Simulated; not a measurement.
Molecular dynamics of CH5GeNO (part 1 of 3)

CH5GeNO, computed with RKS r2SCAN-d3bj/6-31G*.

The geometry comes from this level: PBE0-D4/def2-TZVP. Figures and captions count atoms from 1; the log counts them from 0 in places.

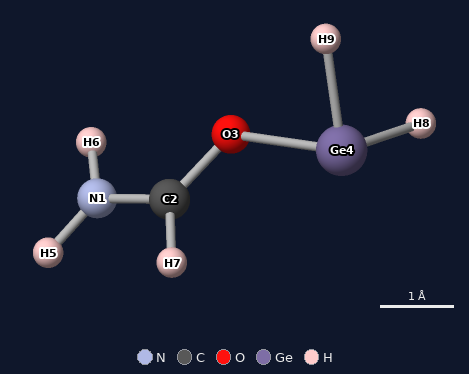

Figure 1. The input geometry (ball-and-stick view, seen at a tilt; atoms are numbered from 1 in the order of the input). Sticks mark near contacts. Bond lengths as drawn: C–H 1.10 Å, C–N 1.33 Å, C–O 1.23 Å, Ge–H 1.59 Å, Ge–O 2.14 Å and H–N 1.00 to 1.01 Å.

**Input**
```yaml
crystal:
  periodic: [false, false, false]
  atoms:
    - {symbol: N, position_ang: [0.705896, 1.569485, -0.850172]}
    - {symbol: C, position_ang: [0.180091, 0.374694, -0.607612]}
    - {symbol: O, position_ang: [-0.023691, -0.045872, 0.527360]}
    - {symbol: Ge, position_ang: [-0.872501, -1.998932, 0.696769]}
    - {symbol: H, position_ang: [0.859645, 1.883443, -1.791344]}
    - {symbol: H, position_ang: [0.954456, 2.171233, -0.081431]}
    - {symbol: H, position_ang: [-0.067911, -0.229945, -1.490745]}
    - {symbol: H, position_ang: [0.230510, -2.342978, 1.790853]}
    - {symbol: H, position_ang: [-1.878095, -1.427526, 1.789321]}
basis:
  gaussian: {orbitals: "6-31G*"}
hamiltonian: {xc: {name: r2SCAN}, dispersion: d3bj}
md: {timestep: 0.5 fs, n_steps: 50, ensemble: nvt_langevin, temperature: 1000, initial_velocities: maxwell_boltzmann, friction: 0.01, seed: 277}
```

Run on 4 threads of Intel Xeon, 15 GiB of memory available, shared host.

Launched with:
```bash
dft run in.yaml --threads 4 --pin off --events-out ev --progress --plain --max-ram 10444MiB
```

**Log**
```
Warning: the engine holds no damping parameters fitted to this dispersion correction and functional, so the run takes those fitted to r2scan beside the three-body term, which d3bj leaves out (hamiltonian.dispersion, under Limitations)
Functional definition: r2SCAN
  name "r2SCAN"
  cite "Furness, Kaplan, Ning, Perdew & Sun, J. Phys. Chem. Lett. 11, 8208 (2020) doi:10.1021/acs.jpclett.0c02405"
  cite "Furness, Kaplan, Ning, Perdew & Sun, J. Phys. Chem. Lett. 11, 9248 (2020) doi:10.1021/acs.jpclett.0c03077"
  parent r2scan
  parameter k0 = 0.174
  parameter k1 = 0.065
  parameter a1 = 4.9479
  exchange = r2scan_x(k0 = k0, k1 = k1, a1 = a1)
  correlation = r2scan_c
1065 factors; their error is unknown
mean field evaluation 1: about -61157.3903 eV, gradient 5.1e1 eV
mean field evaluation 2: about -61147.8894 eV, gradient 8.7e1 eV
mean field evaluation 4: about -61162.2231 eV, gradient 6.0e0 eV
mean field evaluation 8: about -61162.2576 eV, gradient 2.9e-1 eV
mean field evaluation 16: about -61162.2577 eV, gradient 2.9e-5 eV
mean field -61162.25771925 eV, -2247.6715139150 hartree, gradient 3.0e-5 eV, S^2 0.000000; 0 other end points of the search recorded, 0 dependent functions left out
the calculation of the forces begins
reference -61162.25773014 eV, -2247.6715143153 hartree; 29, 29 occupied and 61, 61 virtual orbitals, 1065 factors
md step     0: t =     0.00 fs  T =   888.9 K  F+E_penalty+E_count = -61162.29993601 eV  E_kin = 1.034080 eV  (28 SCF iters)
these checks for a lower state are left out or cut short: starts, cluster_reference, orbital_swaps, neighbouring_geometries, increment
1065 factors; their error is unknown
mean field -61162.20311067 eV, -2247.6695070868 hartree, gradient 2.7e-5 eV, S^2 0.000000; 0 other end points of the search recorded, 0 dependent functions left out
the calculation of the forces begins
reference -61162.20312159 eV, -2247.6695074882 hartree; 29, 29 occupied and 61, 61 virtual orbitals, 1065 factors
md step     1: t =     0.50 fs  T =   829.5 K  F+E_penalty+E_count = -61162.24534985 eV  E_kin = 0.964947 eV  (31 SCF iters)
[... from here on the SCF iterations and repeated set-up lines of each step are left out, up to the last step ...]
md step     2: t =     1.00 fs  T =   717.8 K  F+E_penalty+E_count = -61162.11959295 eV  E_kin = 0.835012 eV  (31 SCF iters)
md step     3: t =     1.50 fs  T =   569.8 K  F+E_penalty+E_count = -61161.96100453 eV  E_kin = 0.662836 eV  (32 SCF iters)
md step     4: t =     2.00 fs  T =   400.7 K  F+E_penalty+E_count = -61161.81129512 eV  E_kin = 0.466121 eV  (32 SCF iters)
md step     5: t =     2.50 fs  T =   295.4 K  F+E_penalty+E_count = -61161.69033172 eV  E_kin = 0.343612 eV  (33 SCF iters)
md step     6: t =     3.00 fs  T =   212.0 K  F+E_penalty+E_count = -61161.60843835 eV  E_kin = 0.246596 eV  (32 SCF iters)
md step     7: t =     3.50 fs  T =   220.4 K  F+E_penalty+E_count = -61161.58745384 eV  E_kin = 0.256350 eV  (32 SCF iters)
md step     8: t =     4.00 fs  T =   243.1 K  F+E_penalty+E_count = -61161.62542815 eV  E_kin = 0.282854 eV  (32 SCF iters)
md step     9: t =     4.50 fs  T =   339.9 K  F+E_penalty+E_count = -61161.70970386 eV  E_kin = 0.395366 eV  (32 SCF iters)
md step    10: t =     5.00 fs  T =   421.5 K  F+E_penalty+E_count = -61161.81134606 eV  E_kin = 0.490331 eV  (32 SCF iters)
md step    11: t =     5.50 fs  T =   507.6 K  F+E_penalty+E_count = -61161.88932477 eV  E_kin = 0.590484 eV  (31 SCF iters)
md step    12: t =     6.00 fs  T =   565.0 K  F+E_penalty+E_count = -61161.90868529 eV  E_kin = 0.657251 eV  (30 SCF iters)
md step    13: t =     6.50 fs  T =   527.8 K  F+E_penalty+E_count = -61161.86528984 eV  E_kin = 0.614031 eV  (30 SCF iters)
md step    14: t =     7.00 fs  T =   470.0 K  F+E_penalty+E_count = -61161.79556596 eV  E_kin = 0.546748 eV  (31 SCF iters)
md step    15: t =     7.50 fs  T =   410.4 K  F+E_penalty+E_count = -61161.74620545 eV  E_kin = 0.477407 eV  (32 SCF iters)
md step    16: t =     8.00 fs  T =   444.4 K  F+E_penalty+E_count = -61161.76355337 eV  E_kin = 0.517022 eV  (31 SCF iters)
md step    17: t =     8.50 fs  T =   486.0 K  F+E_penalty+E_count = -61161.82920480 eV  E_kin = 0.565326 eV  (29 SCF iters)
md step    18: t =     9.00 fs  T =   522.8 K  F+E_penalty+E_count = -61161.88995949 eV  E_kin = 0.608246 eV  (33 SCF iters)
md step    19: t =     9.50 fs  T =   578.2 K  F+E_penalty+E_count = -61161.91359010 eV  E_kin = 0.672698 eV  (33 SCF iters)
md step    20: t =    10.00 fs  T =   602.7 K  F+E_penalty+E_count = -61161.89023743 eV  E_kin = 0.701148 eV  (33 SCF iters)
md step    21: t =    10.50 fs  T =   567.9 K  F+E_penalty+E_count = -61161.82384213 eV  E_kin = 0.660693 eV  (33 SCF iters)
md step    22: t =    11.00 fs  T =   519.8 K  F+E_penalty+E_count = -61161.73491351 eV  E_kin = 0.604652 eV  (33 SCF iters)
md step    23: t =    11.50 fs  T =   474.5 K  F+E_penalty+E_count = -61161.64843915 eV  E_kin = 0.551978 eV  (33 SCF iters)
md step    24: t =    12.00 fs  T =   433.7 K  F+E_penalty+E_count = -61161.57722853 eV  E_kin = 0.504552 eV  (33 SCF iters)
md step    25: t =    12.50 fs  T =   385.9 K  F+E_penalty+E_count = -61161.52804685 eV  E_kin = 0.448902 eV  (33 SCF iters)
md step    26: t =    13.00 fs  T =   362.1 K  F+E_penalty+E_count = -61161.50637252 eV  E_kin = 0.421224 eV  (33 SCF iters)
md step    27: t =    13.50 fs  T =   376.6 K  F+E_penalty+E_count = -61161.51546826 eV  E_kin = 0.438140 eV  (33 SCF iters)
md step    28: t =    14.00 fs  T =   370.6 K  F+E_penalty+E_count = -61161.55520232 eV  E_kin = 0.431096 eV  (33 SCF iters)
md step    29: t =    14.50 fs  T =   430.1 K  F+E_penalty+E_count = -61161.60951744 eV  E_kin = 0.500379 eV  (33 SCF iters)
md step    30: t =    15.00 fs  T =   449.1 K  F+E_penalty+E_count = -61161.65570219 eV  E_kin = 0.522431 eV  (33 SCF iters)
md step    31: t =    15.50 fs  T =   439.7 K  F+E_penalty+E_count = -61161.68286402 eV  E_kin = 0.511471 eV  (33 SCF iters)
md step    32: t =    16.00 fs  T =   428.2 K  F+E_penalty+E_count = -61161.68211741 eV  E_kin = 0.498161 eV  (33 SCF iters)
md step    33: t =    16.50 fs  T =   389.8 K  F+E_penalty+E_count = -61161.65832798 eV  E_kin = 0.453524 eV  (33 SCF iters)
md step    34: t =    17.00 fs  T =   400.0 K  F+E_penalty+E_count = -61161.63338059 eV  E_kin = 0.465377 eV  (33 SCF iters)
md step    35: t =    17.50 fs  T =   379.8 K  F+E_penalty+E_count = -61161.62166643 eV  E_kin = 0.441843 eV  (30 SCF iters)
md step    36: t =    18.00 fs  T =   429.1 K  F+E_penalty+E_count = -61161.63761497 eV  E_kin = 0.499183 eV  (33 SCF iters)
md step    37: t =    18.50 fs  T =   458.4 K  F+E_penalty+E_count = -61161.68311632 eV  E_kin = 0.533231 eV  (32 SCF iters)
md step    38: t =    19.00 fs  T =   513.8 K  F+E_penalty+E_count = -61161.74422439 eV  E_kin = 0.597752 eV  (33 SCF iters)
md step    39: t =    19.50 fs  T =   536.1 K  F+E_penalty+E_count = -61161.79765178 eV  E_kin = 0.623681 eV  (33 SCF iters)
md step    40: t =    20.00 fs  T =   560.6 K  F+E_penalty+E_count = -61161.83062349 eV  E_kin = 0.652136 eV  (33 SCF iters)
md step    41: t =    20.50 fs  T =   564.4 K  F+E_penalty+E_count = -61161.84030587 eV  E_kin = 0.656552 eV  (34 SCF iters)
md step    42: t =    21.00 fs  T =   514.6 K  F+E_penalty+E_count = -61161.82809525 eV  E_kin = 0.598660 eV  (33 SCF iters)
md step    43: t =    21.50 fs  T =   519.0 K  F+E_penalty+E_count = -61161.80576860 eV  E_kin = 0.603786 eV  (33 SCF iters)
md step    44: t =    22.00 fs  T =   529.2 K  F+E_penalty+E_count = -61161.78344091 eV  E_kin = 0.615613 eV  (32 SCF iters)
md step    45: t =    22.50 fs  T =   509.4 K  F+E_penalty+E_count = -61161.76711617 eV  E_kin = 0.592619 eV  (32 SCF iters)
md step    46: t =    23.00 fs  T =   520.8 K  F+E_penalty+E_count = -61161.76139486 eV  E_kin = 0.605861 eV  (32 SCF iters)
md step    47: t =    23.50 fs  T =   546.3 K  F+E_penalty+E_count = -61161.77574376 eV  E_kin = 0.635582 eV  (32 SCF iters)
md step    48: t =    24.00 fs  T =   657.8 K  F+E_penalty+E_count = -61161.81585711 eV  E_kin = 0.765226 eV  (32 SCF iters)
md step    49: t =    24.50 fs  T =   792.9 K  F+E_penalty+E_count = -61161.86945811 eV  E_kin = 0.922436 eV  (32 SCF iters)
these checks for a lower state are left out or cut short: starts, cluster_reference, orbital_swaps, neighbouring_geometries, increment
1065 factors; their error is unknown
mean field -61161.87289137 eV, -2247.6573717514 hartree, gradient 2.6e-5 eV, S^2 0.000000; 0 other end points of the search recorded, 0 dependent functions left out
the calculation of the forces begins
reference -61161.87290227 eV, -2247.6573721520 hartree; 29, 29 occupied and 61, 61 virtual orbitals, 1065 factors
1065 factors; their error is unknown
mean field evaluation 416: about -61161.9179 eV, gradient 7.8e-2 eV
mean field -61161.87289137 eV, -2247.6573717514 hartree, gradient 2.9e-5 eV, S^2 0.000000; 1 other end points of the search recorded, 0 dependent functions left out
the calculation of the forces begins
reference -61161.87290227 eV, -2247.6573721520 hartree; 29, 29 occupied and 61, 61 virtual orbitals, 1065 factors
md step    50: t =    25.00 fs  T =   774.6 K  F+E_penalty+E_count = -61161.91513501 eV  E_kin = 0.901159 eV  (28 SCF iters)
```

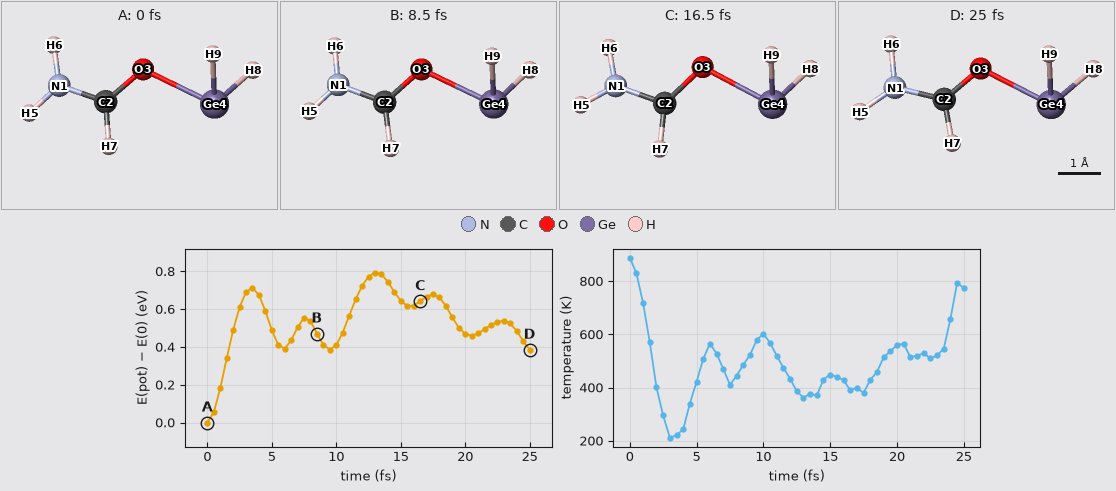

Figure 2. Frames of the molecular dynamics (ball-and-stick, seen at a tilt) above the curves, on which the letters mark them. The trajectory kept here has 51 frames over 25 fs. The temperature starts at 889 K, ranges from 212 to 889 K and averages 494 K over the second half. The potential energy ends 0.385 eV above its first value. After an unweighted best fit of the last frame on the first, the root-mean-square displacement is 0.12 Å, and H5 has moved furthest (0.24 Å).

```
Total energy: -61161.91514591 eV, -2247.6589245771 hartree
Atom 0 at     0.686718     1.588171    -0.886640 Å, force     0.315511     0.661509     2.696878 eV/Å
Atom 1 at     0.144910     0.388252    -0.534233 Å, force     0.667437     1.629017    -5.796143 eV/Å
Atom 2 at     0.010849    -0.059801     0.548088 Å, force    -0.118626    -0.964338     5.321667 eV/Å
Atom 3 at    -0.913161    -1.988527     0.660948 Å, force     0.025890    -0.307703     0.469708 eV/Å
Atom 4 at     0.542695     2.075378    -1.776080 Å, force     0.038085    -0.619092     0.480037 eV/Å
Atom 5 at     0.970256     2.155702    -0.030311 Å, force    -0.498029    -0.563776    -1.775493 eV/Å
Atom 6 at    -0.111466    -0.267731    -1.358982 Å, force    -0.318421     0.043304    -0.985443 eV/Å
Atom 7 at     0.171886    -2.469940     1.771123 Å, force    -0.182608     0.152274    -0.271633 eV/Å
Atom 8 at    -1.862546    -1.416551     1.827404 Å, force     0.070761    -0.031195    -0.139579 eV/Å
Dipole moment:     0.392239     1.195567    -0.693035 e Å
```

**Trajectory as extended XYZ (Å, eV, eV/Å), 51 frames, from step=0 to step=50**
```
9
Properties=species:S:1:pos:R:3:forces:R:3 step=0 time_fs=0.0 energy=-61162.29994 temperature=888.9
N     0.7059    1.5695   -0.8502    0.0966   0.2197  -0.0793
C     0.1801    0.3747   -0.6076   -0.0445  -0.1369  -0.8068
O    -0.0237   -0.0459    0.5274   -0.1406  -0.2796   1.0447
Ge   -0.8725   -1.9989    0.6968   -0.0427  -0.0973  -0.1521
H     0.8596    1.8834   -1.7913    0.0563   0.1216  -0.2294
H     0.9545    2.1712   -0.0814    0.0690   0.1638   0.1849
H    -0.0679   -0.2299   -1.4907   -0.0073  -0.0217  -0.1146
H     0.2305   -2.3430    1.7909    0.0192   0.0099   0.0768
H    -1.8781   -1.4275    1.7893   -0.0060   0.0206   0.0758
9
Properties=species:S:1:pos:R:3:forces:R:3 step=1 time_fs=0.5 energy=-61162.24535 temperature=829.5
N     0.7051    1.5664   -0.8468    0.3678   0.8148  -1.6333
C     0.1832    0.3737   -0.6026    0.0413   0.1964  -1.2804
O    -0.0217   -0.0432    0.5203   -0.2920  -0.6342   2.0968
Ge   -0.8734   -1.9987    0.6972    0.2350  -0.2151  -0.3059
H     0.8365    1.8915   -1.8256   -0.0980  -0.3171   1.2357
H     0.9614    2.1676   -0.0809    0.0692   0.2152   0.1748
H    -0.0677   -0.2325   -1.4663   -0.0822  -0.2200  -0.5953
H     0.2423   -2.3390    1.7906   -0.0728   0.0290   0.0189
H    -1.8733   -1.4364    1.7696   -0.1684   0.1310   0.2887
9
Properties=species:S:1:pos:R:3:forces:R:3 step=2 time_fs=1.0 energy=-61162.11959 temperature=717.8
N     0.7043    1.5630   -0.8441    0.5387   1.3230  -2.7975
C     0.1856    0.3727   -0.5983    0.1514   0.5266  -1.7650
O    -0.0199   -0.0405    0.5135   -0.4521  -0.9891   3.1581
Ge   -0.8744   -1.9986    0.6976    0.4990  -0.3240  -0.4779
H     0.8135    1.8977   -1.8581   -0.1427  -0.6373   2.3419
H     0.9693    2.1647   -0.0806    0.0499   0.2266   0.1247
H    -0.0672   -0.2374   -1.4428   -0.1599  -0.4082  -1.0678
H     0.2517   -2.3348    1.7898   -0.1453   0.0420  -0.0197
H    -1.8688   -1.4425    1.7499   -0.3390   0.2403   0.5033
9
Properties=species:S:1:pos:R:3:forces:R:3 step=3 time_fs=1.5 energy=-61161.96100 temperature=569.8
N     0.7034    1.5597   -0.8416    0.6289   1.7032  -3.5751
C     0.1877    0.3711   -0.5948    0.2734   0.8746  -2.2852
O    -0.0181   -0.0381    0.5070   -0.6161  -1.3474   4.2149
Ge   -0.8755   -1.9985    0.6977    0.7486  -0.4287  -0.6547
H     0.7903    1.9028   -1.8835   -0.1123  -0.8417   3.0584
H     0.9775    2.1623   -0.0808    0.0220   0.2200   0.0755
H    -0.0671   -0.2432   -1.4221   -0.2295  -0.5792  -1.4991
H     0.2589   -2.3303    1.7890   -0.2043   0.0510  -0.0464
H    -1.8654   -1.4472    1.7308   -0.5107   0.3481   0.7118
9
Properties=species:S:1:pos:R:3:forces:R:3 step=4 time_fs=2.0 energy=-61161.81129 temperature=400.7
N     0.7025    1.5571   -0.8394    0.6546   1.9399  -4.0639
C     0.1898    0.3695   -0.5917    0.3736   1.1850  -2.8320
O    -0.0161   -0.0361    0.5012   -0.7689  -1.6879   5.2004
Ge   -0.8766   -1.9986    0.6978    0.9693  -0.5208  -0.8013
H     0.7666    1.9055   -1.8997   -0.0356  -0.9439   3.4620
H     0.9857    2.1595   -0.0813    0.0007   0.2255   0.0519
H    -0.0690   -0.2487   -1.4054   -0.2763  -0.6994  -1.8323
H     0.2648   -2.3261    1.7890   -0.2595   0.0593  -0.0722
H    -1.8648   -1.4526    1.7146   -0.6578   0.4422   0.8874
9
Properties=species:S:1:pos:R:3:forces:R:3 step=5 time_fs=2.5 energy=-61161.69033 temperature=295.4
N     0.7019    1.5549   -0.8380    0.6622   2.1138  -4.3189
C     0.1919    0.3682   -0.5892    0.4389   1.4147  -3.3647
O    -0.0143   -0.0345    0.4963   -0.8987  -1.9816   6.0595
Ge   -0.8778   -1.9986    0.6978    1.1346  -0.5876  -0.9152
H     0.7440    1.9058   -1.9089    0.0596  -0.9813   3.6697
H     0.9951    2.1568   -0.0817   -0.0323   0.2048   0.0003
H    -0.0720   -0.2545   -1.3923   -0.2990  -0.7594  -2.0608
H     0.2694   -2.3221    1.7881   -0.2993   0.0634  -0.0868
H    -1.8661   -1.4586    1.7029   -0.7661   0.5132   1.0170
9
Properties=species:S:1:pos:R:3:forces:R:3 step=6 time_fs=3.0 energy=-61161.60844 temperature=212.0
N     0.7022    1.5535   -0.8377    0.6578   2.2232  -4.3816
C     0.1937    0.3673   -0.5873    0.4824   1.5826  -3.9022
O    -0.0129   -0.0333    0.4920   -1.0065  -2.2279   6.7920
Ge   -0.8790   -1.9987    0.6976    1.2398  -0.6268  -0.9856
H     0.7240    1.9050   -1.9121    0.1555  -0.9769   3.7321
H     1.0059    2.1550   -0.0824   -0.0781   0.1559  -0.0774
H    -0.0757   -0.2602   -1.3832   -0.2951  -0.7516  -2.1780
H     0.2731   -2.3183    1.7865   -0.3283   0.0651  -0.0940
H    -1.8693   -1.4637    1.6951   -0.8275   0.5563   1.0947
```

Time and hardware: the run behind this (9 atoms in its input) took 39 s of wall time on 4 threads of Intel Xeon 6975P-C. The machine was shared, and the program was a development build.
